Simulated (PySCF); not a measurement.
# UPBE0/def2-TZVP run of C3H4NO (SMILES [H]/N=[C]/C1CO1)

What is the vertical ionisation energy of C3H4NO at UPBE0/def2-TZVP? The job is set up through a Python script.

Program for the calculation: PySCF 2.14.0.

## Step 1: The molecule

C3H4NO: 9 atoms, total charge 0, spin state doublet. SMILES: `[H]/N=[C]/C1CO1`. The shape is that of a GFN2-xTB optimisation. This is one conformer, not always the lowest.

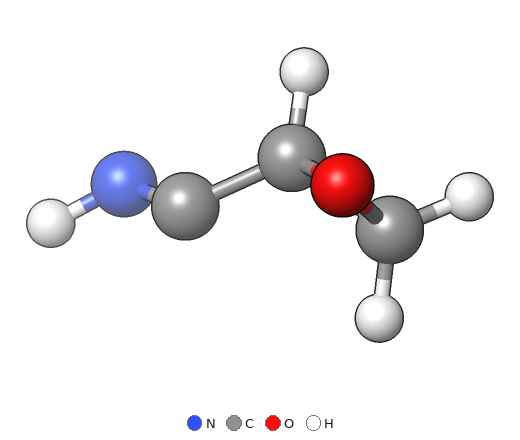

The structure, seen from a chosen angle (nitrogen blue, carbon grey, oxygen red, hydrogen white).

## Step 2: The energy at UPBE0/def2-TZVP

The input, input.py:

```python
from pyscf import gto, dft

system = gto.M(
    atom='''
N     -1.627640     2.966851     2.315500
C     -0.673461     0.868083     1.935004
C      1.025819     0.145698    -0.096357
C      0.270080    -1.902444    -1.831617
O      2.131989    -2.260585    -0.020107
H     -2.787063     3.254316     3.810992
H      2.271961     1.623331    -0.828210
H      0.893066    -1.821564    -3.782022
H     -1.504751    -2.873707    -1.503183
''',
    charge=0,
    basis='def2-tzvp',
    spin=1,
    verbose=3,
    unit='bohr',
    max_memory=1860,
)

ks = dft.UKS(system, xc='pbe0')
ks.grids.level = 2
ks.conv_tol = 1e-10
ks.kernel()
if not ks.converged:
    ks = ks.newton().run(ks.mo_coeff, ks.mo_occ)

e_tot = ks.e_tot
print(f'total energy: {e_tot:.8f} hartree')
```

The run is started by

```
$ OMP_NUM_THREADS=1 python input.py
```

Standard output:

```text
converged SCF energy = -246.386846668998  <S^2> = 0.75447318  2S+1 = 2.0044682
total energy: -246.38684667 hartree
```

Wall time 53 s (1 thread of Arm Neoverse V2, shared host); peak memory 1.6 GiB.

## Step 3: The singlet cation at the same level

The input, run.py:

```python
from pyscf import gto, dft

mol = gto.M(
    atom=[
    ('N', (-0.861310, 1.569990, 1.225310)),
    ('C', (-0.356380, 0.459370, 1.023960)),
    ('C', (0.542840, 0.077100, -0.050990)),
    ('C', (0.142920, -1.006730, -0.969250)),
    ('O', (1.128200, -1.196250, -0.010640)),
    ('H', (-1.474850, 1.722110, 2.016690)),
    ('H', (1.202270, 0.859030, -0.438270)),
    ('H', (0.472590, -0.963930, -2.001360)),
    ('H', (-0.796280, -1.520700, -0.795450)),
],
    charge=1,
    basis='def2-tzvp',
    spin=0,
    max_memory=1860,
    verbose=4,
)

ks = dft.RKS(mol, xc='pbe0')
ks.conv_tol = 1e-10
ks.grids.level = 2
ks.kernel()
if not ks.converged:
    ks = ks.newton().run(ks.mo_coeff, ks.mo_occ)

energy = ks.e_tot
print('Final energy', energy)
```

The run is started by

```
$ OMP_NUM_THREADS=1 python run.py
```

Standard output:

```text
PySCF version 2.14.0

[INPUT] num. atoms = 9
[INPUT] num. electrons = 36
[INPUT] charge = 1
[INPUT] spin (= nelec alpha-beta = 2S) = 0
[INPUT] symmetry False subgroup None
[INPUT] Mole.unit = angstrom
[INPUT] Symbol           X                Y                Z      unit          X                Y                Z       unit  Magmom
[INPUT]  1 N     -0.861310000000   1.569990000000   1.225310000000 AA   -1.627640008349   2.966851118306   2.315500317691 Bohr   0.0
[INPUT]  2 C     -0.356380000000   0.459370000000   1.023960000000 AA   -0.673460596272   0.868083489841   1.935003962510 Bohr   0.0
[INPUT]  3 C      0.542840000000   0.077100000000  -0.050990000000 AA    1.025818929459   0.145697884204  -0.096357135092 Bohr   0.0
[INPUT]  4 C      0.142920000000  -1.006730000000  -0.969250000000 AA    0.270079657723  -1.902443981383  -1.831617046235 Bohr   0.0
[INPUT]  5 O      1.128200000000  -1.196250000000  -0.010640000000 AA    2.131989013734  -2.260584876511  -0.020106685965 Bohr   0.0
[INPUT]  6 H     -1.474850000000   1.722110000000   2.016690000000 AA   -2.787062574815   3.254316256375   3.810991778149 Bohr   0.0
[INPUT]  7 H      1.202270000000   0.859030000000  -0.438270000000 AA    2.271961027781   1.623331432785  -0.828210268613 Bohr   0.0
[INPUT]  8 H      0.472590000000  -0.963930000000  -2.001360000000 AA    0.893065669208  -1.821563703252  -3.782022276660 Bohr   0.0
[INPUT]  9 H     -0.796280000000  -1.520700000000  -0.795450000000 AA   -1.504751118469  -2.873706517626  -1.503182645785 Bohr   0.0

nuclear repulsion = 156.814864413621
number of shells = 71
number of NR pGTOs = 262
number of NR cGTOs = 179
basis = def2-tzvp
ecp = {}

******** <class 'pyscf.dft.rks.RKS'> ********
method = RKS
initial guess = minao
damping factor = 0
level_shift factor = 0
DIIS = <class 'pyscf.scf.diis.CDIIS'>
diis_start_cycle = 1
diis_space = 8
diis_damp = 0
SCF conv_tol = 1e-10
SCF conv_tol_grad = None
SCF max_cycles = 50
direct_scf = True
direct_scf_tol = 1e-13
XC library pyscf.dft.libxc version 7.0.0
    S. Lehtola, C. Steigemann, M. J.T. Oliveira, and M. A.L. Marques.,  SoftwareX 7, 1–5 (2018)
XC functionals = pbe0
radial grids:
    Treutler-Ahlrichs [JCP 102, 346 (1995); DOI:10.1063/1.469408] (M4) radial grids

becke partition: Becke, JCP 88, 2547 (1988); DOI:10.1063/1.454033
pruning grids: <function nwchem_prune>
grids dens level: 2
symmetrized grids: False
atomic radii adjust function: <function treutler_atomic_radii_adjust>
small_rho_cutoff = 0
Set gradient conv threshold to 1e-05
Initial guess from minao.
tot grids = 77312
init E= -247.204790839455
  HOMO = -0.338294741000123  LUMO = -0.168761170037538  gap/eV = 4.61324
cycle= 1 E= -245.968277941724  delta_E= 1.24  |g|= 0.687  |ddm|= 2.33
  HOMO = -0.482406050756389  LUMO = -0.409510448196119  gap/eV = 1.98359
cycle= 2 E= -244.0260373136  delta_E= 1.94  |g|= 2.52  |ddm|= 2.29
  HOMO = -0.564058606121444  LUMO = -0.389048051902787  gap/eV = 4.76228
cycle= 3 E= -245.990644150167  delta_E= -1.96  |g|= 0.59  |ddm|= 2.15
  HOMO = -0.520882704003803  LUMO = -0.393804299305547  gap/eV = 3.45798
cycle= 4 E= -246.059550566116  delta_E= -0.0689  |g|= 0.28  |ddm|= 0.419
  HOMO = -0.51156206323946  LUMO = -0.395338692587519  gap/eV = 3.16260
cycle= 5 E= -246.075453577785  delta_E= -0.0159  |g|= 0.103  |ddm|= 0.188
  HOMO = -0.515505742111813  LUMO = -0.39361596472466  gap/eV = 3.31679
cycle= 6 E= -246.077471775582  delta_E= -0.00202  |g|= 0.0258  |ddm|= 0.0658
  HOMO = -0.517037163070867  LUMO = -0.395506931947207  gap/eV = 3.30701
cycle= 7 E= -246.077640946623  delta_E= -0.000169  |g|= 0.00673  |ddm|= 0.025
  HOMO = -0.51701281806492  LUMO = -0.394120063673867  gap/eV = 3.34408
cycle= 8 E= -246.077651381315  delta_E= -1.04e-05  |g|= 0.00173  |ddm|= 0.0059
  HOMO = -0.51729702132539  LUMO = -0.394311832263174  gap/eV = 3.34660
cycle= 9 E= -246.077652155633  delta_E= -7.74e-07  |g|= 0.000664  |ddm|= 0.00199
  HOMO = -0.517299095347468  LUMO = -0.394296349359621  gap/eV = 3.34708
cycle= 10 E= -246.077652288654  delta_E= -1.33e-07  |g|= 0.000275  |ddm|= 0.000713
  HOMO = -0.517306446101333  LUMO = -0.394262673728637  gap/eV = 3.34819
cycle= 11 E= -246.077652322169  delta_E= -3.35e-08  |g|= 7.43e-05  |ddm|= 0.000396
  HOMO = -0.517324521717253  LUMO = -0.394254994565053  gap/eV = 3.34889
cycle= 12 E= -246.077652325743  delta_E= -3.57e-09  |g|= 4.09e-05  |ddm|= 0.000192
  HOMO = -0.51731883056609  LUMO = -0.394256802542873  gap/eV = 3.34869
cycle= 13 E= -246.077652326105  delta_E= -3.62e-10  |g|= 1.49e-05  |ddm|= 3.82e-05
  HOMO = -0.517319473769415  LUMO = -0.394257452388278  gap/eV = 3.34869
cycle= 14 E= -246.077652326193  delta_E= -8.79e-11  |g|= 5.64e-06  |ddm|= 2.1e-05
  HOMO = -0.517319698622241  LUMO = -0.39425702083323  gap/eV = 3.34871
Extra cycle  E= -246.077652326163  delta_E= 2.95e-11  |g|= 1.41e-05  |ddm|= 1.23e-05
converged SCF energy = -246.077652326163
Final energy -246.07765232616336
```

It took 28 s on 1 thread of Arm Neoverse V2, shared host; peak memory 1.6 GiB.

## Step 4: Results

At UPBE0/def2-TZVP:

| quantity | value |
| --- | --- |
| doublet C3H4NO: total energy | -246.38685 Eh |
| doublet C3H4NO: dipole moment | 1.38 D |
| doublet C3H4NO: HOMO energy (highest over α and β) | -5.99 eV |
| doublet C3H4NO: LUMO energy (lowest over α and β) | -1.90 eV |
| doublet C3H4NO: ⟨S²⟩ | 0.754 |
| singlet cation: total energy | -246.07765 Eh |
| singlet cation: HOMO energy | -14.08 eV |
| singlet cation: LUMO energy | -10.73 eV |
| singlet cation: HOMO–LUMO gap | 3.35 eV |
| vertical ionisation energy (to the singlet cation) | 8.414 eV |

What this shows: The vertical ionisation energy comes to 8.41 eV (812 kJ/mol). Only the singlet of the ionised species was computed; a triplet could lie lower.
